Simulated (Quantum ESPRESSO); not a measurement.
## Li: band-structure run

The run: band-structure run of Li (1 atom in the cell). Method and program: Kohn-Sham DFT of a periodic cell, SCAN, SG15 PBE 1.2, no spin polarisation (Quantum ESPRESSO 7.5).

The structure derives from an entry of the Crystallography Open Database.

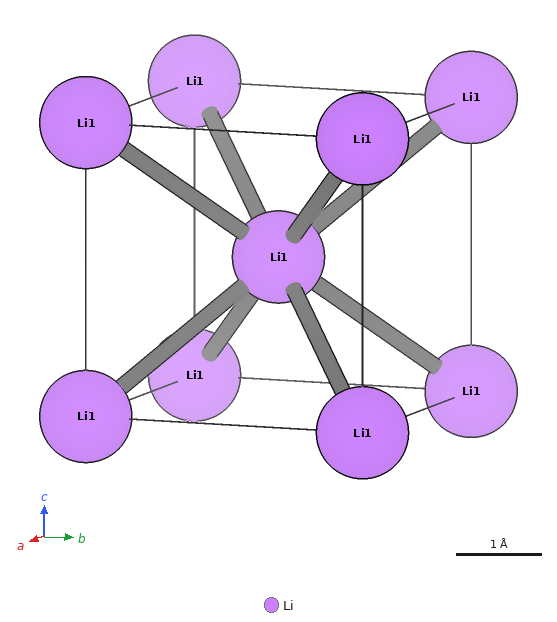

*The structure (ball-and-stick view of the cell 2 times as large as that of the calculation, set on its symmetry axes, seen slightly off an axis; atoms are numbered from 1 in the order of the input).*

### Key numbers

| quantity | value |
| --- | --- |
| outcome | converged |
| space group (tolerance 0.01 Å) | Im-3m (229) |
| electrons treated | 3 |
| free energy | −194.3072 eV |
| Fermi energy of the self-consistent step | 0.892 eV |
| gap on the k-point mesh | none (metallic) |
| pressure | −0.06 GPa |
| largest force (length of the vector) | under 0.001 eV/Å |
| hardware | 2 threads of Arm Neoverse V1, 24 GiB of memory available, shared host |
| wall time | 39 s (CPU time 77 s) |
| peak memory | 0.18 GiB |

### Notes

Further notes kept with the run: potentials made for another functional. Points of doubt noted for this run: coarse mesh; potentials made for another functional.

### The input
```
&CONTROL
  calculation = 'scf'
  prefix = 'pwscf'
  outdir = './tmp'
  pseudo_dir = './pseudo'
  tprnfor = .true.
  tstress = .true.
  disk_io = 'low'
/
&SYSTEM
  ibrav = 0
  nat = 1
  ntyp = 1
  ecutwfc = 70
  nbnd = 6
  input_dft = 'scan'
  occupations = 'smearing'
  smearing = 'fd'
  degauss = 0.00367493
  nosym = .true.
/
&ELECTRONS
  conv_thr = 1d-08
  electron_maxstep = 120
  mixing_beta = 0.5
/
ATOMIC_SPECIES
Li     6.9400 Li_ONCV_PBE-1.2.upf
CELL_PARAMETERS angstrom
  -1.7546500000    1.7546500000    1.7546500000
   1.7546500000   -1.7546500000    1.7546500000
   1.7546500000    1.7546500000   -1.7546500000
ATOMIC_POSITIONS crystal
Li     0.0000000000    0.0000000000    0.0000000000
K_POINTS automatic
8 8 8 0 0 0
```

### File bands.in
```
&CONTROL
  calculation = 'bands'
  prefix = 'pwscf'
  outdir = './tmp'
  pseudo_dir = './pseudo'
  disk_io = 'low'
  verbosity = 'high'
/
&SYSTEM
  ibrav = 0
  nat = 1
  ntyp = 1
  ecutwfc = 70
  nbnd = 6
  input_dft = 'scan'
  occupations = 'smearing'
  smearing = 'fd'
  degauss = 0.00367493
  nosym = .true.
/
&ELECTRONS
  conv_thr = 1d-08
  electron_maxstep = 120
  mixing_beta = 0.5
  diago_full_acc = .true.
  startingwfc = 'random'
/
ATOMIC_SPECIES
Li     6.9400 Li_ONCV_PBE-1.2.upf
CELL_PARAMETERS angstrom
  -1.7546500000    1.7546500000    1.7546500000
   1.7546500000   -1.7546500000    1.7546500000
   1.7546500000    1.7546500000   -1.7546500000
ATOMIC_POSITIONS crystal
Li     0.0000000000    0.0000000000    0.0000000000
K_POINTS crystal
60
 0.0000000000  0.0000000000  0.0000000000 1
 0.0416666667 -0.0416666667  0.0416666667 1
 0.0833333333 -0.0833333333  0.0833333333 1
 0.1250000000 -0.1250000000  0.1250000000 1
 0.1666666667 -0.1666666667  0.1666666667 1
 0.2083333333 -0.2083333333  0.2083333333 1
 0.2500000000 -0.2500000000  0.2500000000 1
 0.2916666667 -0.2916666667  0.2916666667 1
 0.3333333333 -0.3333333333  0.3333333333 1
 0.3750000000 -0.3750000000  0.3750000000 1
 0.4166666667 -0.4166666667  0.4166666667 1
 0.4583333333 -0.4583333333  0.4583333333 1
 0.5000000000 -0.5000000000  0.5000000000 1
 0.4375000000 -0.4375000000  0.5000000000 1
 0.3750000000 -0.3750000000  0.5000000000 1
 0.3125000000 -0.3125000000  0.5000000000 1
 0.2500000000 -0.2500000000  0.5000000000 1
 0.1875000000 -0.1875000000  0.5000000000 1
 0.1250000000 -0.1250000000  0.5000000000 1
 0.0625000000 -0.0625000000  0.5000000000 1
 0.0000000000  0.0000000000  0.5000000000 1
 0.0000000000  0.0000000000  0.4444444444 1
 0.0000000000  0.0000000000  0.3888888889 1
 0.0000000000  0.0000000000  0.3333333333 1
 0.0000000000  0.0000000000  0.2777777778 1
 0.0000000000  0.0000000000  0.2222222222 1
 0.0000000000  0.0000000000  0.1666666667 1
 0.0000000000  0.0000000000  0.1111111111 1
 0.0000000000  0.0000000000  0.0555555556 1
 0.0000000000  0.0000000000  0.0000000000 1
 0.0227272727  0.0227272727  0.0227272727 1
 0.0454545455  0.0454545455  0.0454545455 1
 0.0681818182  0.0681818182  0.0681818182 1
 0.0909090909  0.0909090909  0.0909090909 1
 0.1136363636  0.1136363636  0.1136363636 1
 0.1363636364  0.1363636364  0.1363636364 1
 0.1590909091  0.1590909091  0.1590909091 1
 0.1818181818  0.1818181818  0.1818181818 1
 0.2045454545  0.2045454545  0.2045454545 1
 0.2272727273  0.2272727273  0.2272727273 1
 0.2500000000  0.2500000000  0.2500000000 1
 0.2708333333  0.1875000000  0.2708333333 1
 0.2916666667  0.1250000000  0.2916666667 1
 0.3125000000  0.0625000000  0.3125000000 1
 0.3333333333  0.0000000000  0.3333333333 1
 0.3541666667 -0.0625000000  0.3541666667 1
 0.3750000000 -0.1250000000  0.3750000000 1
 0.3958333333 -0.1875000000  0.3958333333 1
 0.4166666667 -0.2500000000  0.4166666667 1
 0.4375000000 -0.3125000000  0.4375000000 1
 0.4583333333 -0.3750000000  0.4583333333 1
 0.4791666667 -0.4375000000  0.4791666667 1
 0.5000000000 -0.5000000000  0.5000000000 1
 0.2500000000  0.2500000000  0.2500000000 1
 0.2083333333  0.2083333333  0.2916666667 1
 0.1666666667  0.1666666667  0.3333333333 1
 0.1250000000  0.1250000000  0.3750000000 1
 0.0833333333  0.0833333333  0.4166666667 1
 0.0416666667  0.0416666667  0.4583333333 1
 0.0000000000  0.0000000000  0.5000000000 1
```

Launch command:
```bash
OMP_NUM_THREADS=1 mpirun -n 2 pw.x -nk 2 -in pw.in > pw.out
OMP_NUM_THREADS=1 mpirun -n 2 pw.x -nk 2 -in bands.in > bands.out
```

### The program's output
```
This program is part of the open-source Quantum ESPRESSO suite
     for quantum simulation of materials; please cite
         "P. Giannozzi et al., J. Phys.:Condens. Matter 21 395502 (2009);
         "P. Giannozzi et al., J. Phys.:Condens. Matter 29 465901 (2017);
         "P. Giannozzi et al., J. Chem. Phys. 152 154105 (2020);
          URL
     in publications or presentations arising from this work. More details at

     IMPORTANT: XC functional enforced from input :
     Exchange-correlation= SCAN
                           (   0   0   0   0   0 263 267)
     Any further DFT definition will be discarded
     Please, verify this is what you really want

     K-points division:     npool     =       2
     Subspace diagonalization in iterative solution of the eigenvalue problem:
     a serial algorithm will be used

     G-vector sticks info
     --------------------
     sticks:   dense  smooth     PW     G-vecs:    dense   smooth      PW
     Sum         693     693    249                11489    11489    2491

     Using Slab Decomposition

     bravais-lattice index     =            0
     lattice parameter (alat)  =       5.7431  a.u.
     unit-cell volume          =     145.8237 (a.u.)^3
     number of atoms/cell      =            1
     number of atomic types    =            1
     number of electrons       =         3.00
     number of Kohn-Sham states=            6
     kinetic-energy cutoff     =      70.0000  Ry
     charge density cutoff     =     280.0000  Ry
     scf convergence threshold =      1.0E-08
     mixing beta               =       0.5000
     number of iterations used =            8  plain     mixing
     Exchange-correlation= SCAN
                           (   0   0   0   0   0 263 267)

     celldm(1)=   5.743148  celldm(2)=   0.000000  celldm(3)=   0.000000
     celldm(4)=   0.000000  celldm(5)=   0.000000  celldm(6)=   0.000000

     crystal axes: (cart. coord. in units of alat)
               a(1) = (  -0.577350   0.577350   0.577350 )
               a(2) = (   0.577350  -0.577350   0.577350 )
               a(3) = (   0.577350   0.577350  -0.577350 )

     reciprocal axes: (cart. coord. in units 2 pi/alat)
               b(1) = ( -0.000000  0.866025  0.866025 )
               b(2) = (  0.866025 -0.000000  0.866025 )
               b(3) = (  0.866025  0.866025  0.000000 )

     PseudoPot. # 1 for Li read from file:
     Li_ONCV_PBE-1.2.upf
     Pseudo is Norm-conserving, Zval =  3.0
     Generated using ONCVPSP code by D. R. Hamann
     Using radial grid of  602 points,  4 beta functions with:
                l(1) =   0
                l(2) =   0
                l(3) =   1
                l(4) =   1

     atomic species   valence    mass     pseudopotential
     Li                3.00     6.94000     Li( 1.00)

     No symmetry found

   Cartesian axes

     site n.     atom                  positions (alat units)
         1        Li     tau(   1) = (   0.0000000   0.0000000   0.0000000  )

     number of k points=   260  Fermi-Dirac smearing, width (Ry)=  0.0037

     Number of k-points >= 100: set verbosity='high' to print them.

     Dense  grid:    11489 G-vectors     FFT dimensions: (  32,  32,  32)

     WARNING: libxc functional with ID  263 depends
      on external parameters: check the user_guide of
      QE if you need to modify them or to check their
      default values.

     Initial potential from superposition of free atoms

     starting charge       2.8872, renormalised to       3.0000
     Starting wfcs are random

     Self-consistent Calculation

     iteration #  1     ecut=    70.00 Ry     beta= 0.50
     Davidson diagonalization with overlap
     ethr =  1.00E-02,  avg # of iterations =  6.7

     total energy              =     -14.23481625 Ry
     estimated scf accuracy    <      18.88159793 Ry

     iteration #  2     ecut=    70.00 Ry     beta= 0.50
     Davidson diagonalization with overlap
     ethr =  1.00E-02,  avg # of iterations =  1.0

     total energy              =     -14.28028685 Ry
     estimated scf accuracy    <       4.45303341 Ry

     iteration #  3     ecut=    70.00 Ry     beta= 0.50
     Davidson diagonalization with overlap
     ethr =  1.00E-02,  avg # of iterations =  1.0

     total energy              =     -14.28128294 Ry
     estimated scf accuracy    <       0.00405719 Ry

     iteration #  4     ecut=    70.00 Ry     beta= 0.50
     Davidson diagonalization with overlap
     ethr =  1.35E-04,  avg # of iterations =  2.2

     total energy              =     -14.28131065 Ry
     estimated scf accuracy    <       0.00026409 Ry

     iteration #  5     ecut=    70.00 Ry     beta= 0.50
     Davidson diagonalization with overlap
     ethr =  8.80E-06,  avg # of iterations =  2.8

     total energy              =     -14.28131285 Ry
     estimated scf accuracy    <       0.00000028 Ry

     iteration #  6     ecut=    70.00 Ry     beta= 0.50
     Davidson diagonalization with overlap
     ethr =  9.27E-09,  avg # of iterations =  2.0

     total energy              =     -14.28131297 Ry
     estimated scf accuracy    <       0.00000036 Ry

     iteration #  7     ecut=    70.00 Ry     beta= 0.50
     Davidson diagonalization with overlap
     ethr =  9.27E-09,  avg # of iterations =  1.0

     total energy              =     -14.28131297 Ry
     estimated scf accuracy    <       0.00000001 Ry

     iteration #  8     ecut=    70.00 Ry     beta= 0.50
     Davidson diagonalization with overlap
     ethr =  4.18E-10,  avg # of iterations =  1.1

     End of self-consistent calculation

     Number of k-points >= 100: set verbosity='high' to print the bands.

     the Fermi energy is     0.8917 ev

!    total energy              =     -14.28131297 Ry
     estimated scf accuracy    <          8.6E-10 Ry
     smearing contrib. (-TS)   =      -0.00052430 Ry
     internal energy E=F+TS    =     -14.28078867 Ry

     The total energy is F=E-TS. E is the sum of the following terms:
     one-electron contribution =      -9.52347132 Ry
     hartree contribution      =       3.46490098 Ry
     xc contribution           =      -3.28328616 Ry
     ewald contribution        =      -4.93893217 Ry

     convergence has been achieved in   8 iterations

     Forces acting on atoms (cartesian axes, Ry/au):

     atom    1 type  1   force =     0.00000000    0.00000000    0.00000000

     Total force =     0.000000     Total SCF correction =     0.000000

     Computing stress (Cartesian axis) and pressure

          total   stress  (Ry/bohr**3)                   (kbar)     P=       -0.65
  -0.00000441   0.00000000   0.00000000           -0.65        0.00        0.00
   0.00000000  -0.00000440   0.00000000            0.00       -0.65        0.00
   0.00000000   0.00000000  -0.00000441            0.00        0.00       -0.65

=------------------------------------------------------------------------------=
   JOB DONE.
=------------------------------------------------------------------------------=
```

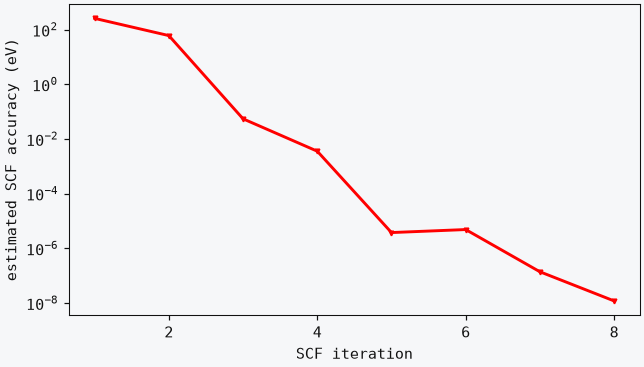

*Convergence of the self-consistent field: estimated SCF accuracy against the iteration.*

The field takes 8 iterations in all.
